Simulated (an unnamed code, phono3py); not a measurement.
# Heat carried by phonons in KI (Fm-3m), part 2 of 4

Wanted: κ(T), lifetimes and mean free paths for KI.

What experiment has found for this phase:
- thermal conductivity 2.6 W/m/K near room temperature (given in “Combining the AFLOW GIBBS and Elastic Libraries to efficiently and robustly screen thermo-mechanical properties of solids”, 2017, arXiv:1611.05714)
- thermal conductivity 2.6 W/m/K near room temperature (given in “Predicting the lattice thermal conductivity of solids by solving the Boltzmann transport equation: AFLOW - AAPL an automated, accurate and efficient framework”, 2017, arXiv:1611.05481)

unnamed code; DFT LDA, scalar-relativistic, plane waves, PAW.

So far. Step 2 (Probe on a coarse mesh): The start is under -1.3 GPa at this level and looks like an insulator or semiconductor on this mesh.

### 4. A second relaxation

The relaxation is run once more from where the first one ended, as the script does after a large change of volume or of the gap, with mesh and occupations reviewed.

File input.yaml:

```yaml
crystal:
  lattice:
    - [0.0, 3.4114960187, 3.4114960187]
    - [3.4114960187, 0.0, 3.4114960187]
    - [3.4114960187, 3.4114960187, 0.0]
  atoms:
    - { symbol: K, position: [0.0, 0.0, 0.0] }
    - { symbol: I, position: [0.5, 0.5, 0.5] }
kpoints:
  mp_grid: { grid: [6, 6, 6] }
hamiltonian:
  xc: lda
scf:
  occupations: { method: gaussian, width: 0.02 }
output:
  forces: true
  stress: true
  eigenvalues: true
  write_density: true
  write_potential: true
  elf: true
  volumetric_format: npy
relax:
  adjacent_minimum: "off"
  f_tol: 0.005
  max_steps: 80
  cell: { stress_tol: 0.05 }
```

Started as:

```sh
$ dft run input.yaml --threads 16 --pin off --max-ram 30720MiB --backend cpu --events-out ev --progress --plain --runs-dir out
```

Numbers of over 12 decimals in the logs are rounded to 6 here.

The program printed:

```text
[...]
Crystal: 2 atoms, lattice volume = 79.408 Å³
Basis set: ecut = 420 eV, 1471 PW (Γ)
Bands: 17, of which v1, the nominal top of the filled ones, is band 13 counted from 1 (12 counted from 0)
Symmetry: 48 space group operations
[...]
k-points: 16 of 216
[...]
SCF iter   1: F=—  HF=-8855.100033 eV  |F-HF|=—  |Δ(HF+E_count)|=         —  Δρ=4.66e-3  dr2=8.17e-3  ethr=1.77e-3  ⟨swp⟩=7.2  Hψ=1632  notcnv=0
[...]
SCF iter   6: F=-8855.097118 eV  HF=-8855.097118 eV  |F-HF|=1.71e-10  |Δ(HF+E_count)|=   1.85e-8  Δρ=2.01e-6  dr2=9.26e-10  ethr=1.98e-10  ⟨swp⟩=6.9  Hψ=1913  notcnv=0
SCF 1 converged in 6 iterations: F = -8855.097118 eV  dr2 = 9.26e-10
[...]
relax step   1: F+E_penalty+E_count = -8855.09711844 eV  Δ(F+E_penalty+E_count) = +0.000e0 eV  max|allowed force component| = 1.386e-28 eV/Å  Δτ_max = 0.0000 Å  P = -0.038 GPa  Ω = 79.408 Å³  (6 SCF iters, dr2 threshold 1.00e-7 eV, accepted)
[...]
SCF iter   1: F=—  HF=-8855.097117 eV  |F-HF|=—  |Δ(HF+E_count)|=         —  Δρ=2.32e-6  dr2=1.25e-9  ethr=6.99e-7  ⟨swp⟩=3.0  Hψ=2334  notcnv=0
eigensolver tolerance schedule: the retry pair's looser diagonalisation over-reported the residual by 145214.91 of it (diagonalisation noise at an unbounded share of the residual, at the tolerance the schedule requests for it); recorded, not acted on — ethr = c·dr2/N_el stays at c = 1.0e-1
[...]
SCF iter   2: F=—  HF=-8855.097118 eV  |F-HF|=—  |Δ(HF+E_count)|=   1.87e-6  Δρ=9.19e-7  dr2=6.98e-10  ethr=4.81e-12  ⟨swp⟩=3.5  Hψ=720  notcnv=0
[...]
SCF iter   4: F=-8855.097118 eV  HF=-8855.097118 eV  |F-HF|=0.00e0  |Δ(HF+E_count)|=  3.82e-11  Δρ=1.06e-7  dr2=4.69e-12  ethr=1.00e-12  ⟨swp⟩=7.1  Hψ=1411  notcnv=0
SCF 2 converged in 4 iterations: F = -8855.097118 eV  dr2 = 4.69e-12
relax step   2: F+E_penalty+E_count = -8855.09711844 eV  Δ(F+E_penalty+E_count) = -6.548e-11 eV  max|allowed force component| = 4.654e-29 eV/Å  Δτ_max = 0.0000 Å  P = -0.038 GPa  Ω = 79.408 Å³  stress off target by 3.84e-2 GPa  SCF on the basis re-selected at this cell (its energy is not comparable with the rows above)  (4 SCF iters)
basis re-selected at this cell: Δ(F+E_penalty+E_count) = -6.548e-11 eV, ΔP = -0.000 GPa vs the last step (what re-selecting the basis moved, of the pressure what is left beyond the Pulay correction that the steps carried, after the strain that the cell walked since its last selection, with what the two solves' SCF thresholds leave and, on support functions, any second-order correction that the steps lacked; it is no  [...]
SCF converged after 4 iterations
Free energy (F): -8855.097118 eV
[...]
Internal energy: -8855.097118 eV  (E = F + TS)
E sigma→0 (E₀):  -8855.097118 eV
Fermi energy:    4.810174 eV
[...]
--- Stress (GPa, compression-positive) ---
       -0.038389       0.000000      -0.000000
        0.000000      -0.038389       0.000000
        0.000000      -0.000000      -0.038389
  P = ⅓ Tr σ = -0.0384 GPa (-0.384 kbar)
--- Band table (eV; the first three rows and the last of 16) ---
  k-point 0: bands = [... 9 lower, -7.9116, 2.8787, 2.8787, 2.8787, 6.7415, 9.1180, 9.1180, 9.1180]
  k-point 1: bands = [... 9 lower, -7.7683, 2.3414, 2.7541, 2.7541, 7.4447, 9.0654, 9.4424, 9.4424]
  k-point 2: bands = [... 9 lower, -7.5280, 1.5541, 2.5282, 2.5282, 8.1001, 9.9320, 10.2473, 10.2473]
  k-point 15: bands = [... 9 lower, -7.6210, 1.8190, 2.1883, 2.1888, 8.2396, 9.3052, 10.2348, 11.3240]
--- Relaxed structure (1 steps of the walk, 1 accepted, 1 SCFs on fresh bases) ---
[...]
cell:  # Å, volume = 79.4081 Å³
    - [0.0, 3.4114960187, 3.4114960187]
    - [3.4114960187, 0.0, 3.4114960187]
    - [3.4114960187, 3.4114960187, 0.0]
  atoms:
    - { symbol: K, position: [0.0, 0.0, 0.0] }
    - { symbol: I, position: [0.500000, 0.500000, 0.500000] }
```

It took 0.87 s on 16 threads of Arm Neoverse V2, shared host; peak memory 0.41 GiB; 5.1 s of CPU time.

Little changed from the start: no atom moved by 0.005 Å and no cell edge by 0.1 %.

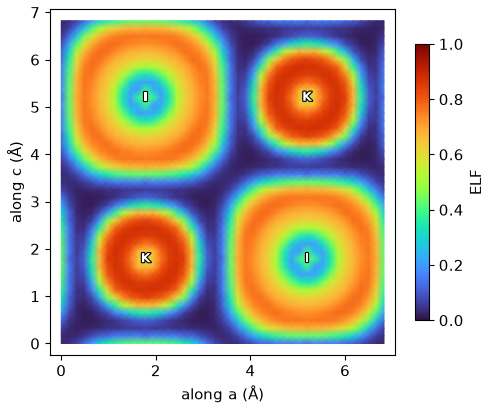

ELF in the ac plane of the conventional cell at fractional y = 0.000, with atoms of K and I within 0.2 Å of it. It is the smooth field of the valence electrons, not physical close to the nuclei. The map starts off the cell's origin, so that atoms lie inside it.

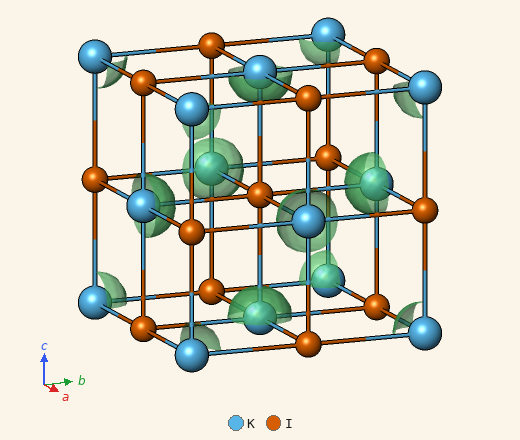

Surface of ELF = 0.8.

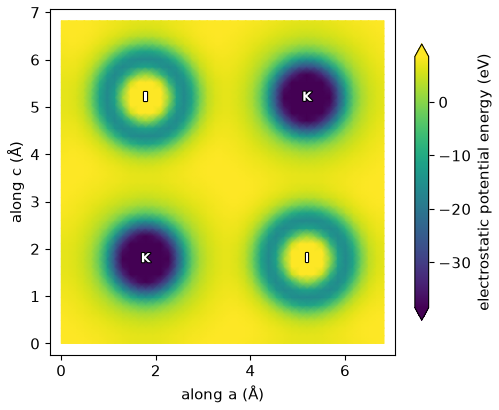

Electrostatic potential energy in the ac plane of the conventional cell at fractional y = 0.000, with atoms of K and I within 0.2 Å of it. With pseudopotentials it is smooth inside the atoms' cores, unlike the true potential. The map starts off the cell's origin, so that atoms lie inside it.

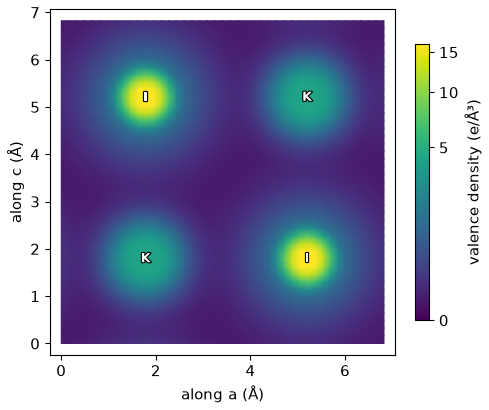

Valence density in the ac plane of the conventional cell at fractional y = 0.000, with atoms of K and I within 0.2 Å of it. It is the smooth field of the valence electrons, not physical close to the nuclei. The map starts off the cell's origin, so that atoms lie inside it. The colour scale is stretched toward low values.

### 5. Tight relaxation

The relaxation is repeated with tighter thresholds on force and stress, since phonons are sensitive to what is left; a change of mesh or smearing in the input moves the cell too.

input.yaml, the sections that differ from step 4:

```yaml
scf:
  occupations: { method: fixed }
output:
  forces: true
  stress: true
  eigenvalues: true
relax:
  adjacent_minimum: "off"
  f_tol: 0.001
  max_steps: 60
  cell: { stress_tol: 0.01 }
# crystal, kpoints, hamiltonian: as in step 4
```

The program printed:

```text
[...]
Crystal: 2 atoms, lattice volume = 79.408 Å³
Basis set: ecut = 420 eV, 1471 PW (Γ)
Bands: 17, of which v1, the nominal top of the filled ones, is band 13 counted from 1 (12 counted from 0)
Symmetry: 48 space group operations
[...]
k-points: 16 of 216
[...]
k-point 15: bands = [... 9 lower, -7.6010, 1.8371, 2.2071, 2.2080, 8.2590, 9.3338, 10.2604, 11.3545]
--- Relaxed structure (3 steps of the walk, 3 accepted, 1 SCFs on fresh bases) ---
[...]
cell:  # Å, volume = 79.2158 Å³
    - [0, 3.408740, 3.408740]
    - [3.408740, 0, 3.408740]
    - [3.408740, 3.408740, 0]
  atoms:
    - { symbol: K, position: [0, 0, 0] }
    - { symbol: I, position: [0.500000, 0.500000, 0.500000] }
[key lines of the parts left out:]
SCF converged after 6 iterations
Free energy (F): -8855.097139 eV
Fermi energy:    2.900496 eV
P = ⅓ Tr σ = 0.0002 GPa (0.002 kbar)
```

Wall time 1.2 s (16 threads); peak memory 0.41 GiB.

Little changed from the start: no atom moved by 0.005 Å and no cell edge by 0.1 %.

Numbers from this step:

```yaml
pressure: 2.08e-4 GPa
gap_on_the_k_mesh: 3.869 eV
volume_per_atom: 39.61 Å³
```

The residual pressure is 2.1e-4 GPa, small enough for phonons.

### 6. An input with a fault

This input was changed on purpose, to see how the program answers.

File input.yaml:

```yaml
crystal:
  lattice:
    - [0.0, 3.4087402359, 3.4087402359]
    - [3.4087402359, 0.0, 3.4087402359]
    - [3.4087402359, 3.4087402359, 0.0]
  atoms:
    - { symbol: K, position: [0.0, 0.0, 0.0] }
    - { symbol: I, position: [0.5, 0.5, 0.5] }
kpoints:
  mp_grid: { grid: [4, 4, 4] }
hamiltonian:
  xc: lda
scf:
  occupations: { method: fixed }
  max_iter: 80
output:
  eigenvalues: true
phonons:
  supercell: [2, 2, 2]
  dielectric: false
  third_order: { supercell: [2, 2, 2], pair_cutoff: 3.559 }
  lattice_thermal_conductivity:
    qmesh: [9, 10, 11]
    temperatures: [300]
    isotope_mass_variance: [{ species: I, variance: 0.0 }, { species: K, variance: 0.000164 }]
```

The program printed:

```text
Error: invalid value for `phonons.lattice_thermal_conductivity.qmesh`: [9, 10, 11] is not mapped onto itself by every operation of the crystal's point group, which phonons.lattice_thermal_conductivity requires of this mesh (its Boltzmann solve uses the whole point group); the smallest at or above it that is: [11, 11, 11]
```

Elapsed: 0.1 s, on 16 threads; peak memory 0.097 GiB.

The input was rejected at the start.

The program's message: “Error: invalid value for `phonons.lattice_thermal_conductivity.qmesh`: [9, 10, 11] is not mapped onto itself by every operation of the crystal's point group, which phonons.lattice_thermal_conductivity …”

The fault put into the input: a q mesh that breaks the point group.

[end of part 2 of 4]

[Logs are printed without paths, hosts, clocks, repeated set-up lines and the standing remarks that a program may print on its own settings, such as how far it seeks lower states.]

[Hosts, paths, dates, database ids (printed as entryN), source tags and the programs' standing remarks are cut or masked in the printed files.]

[A step with changed settings may run another functional than the one named; its input shows which.]
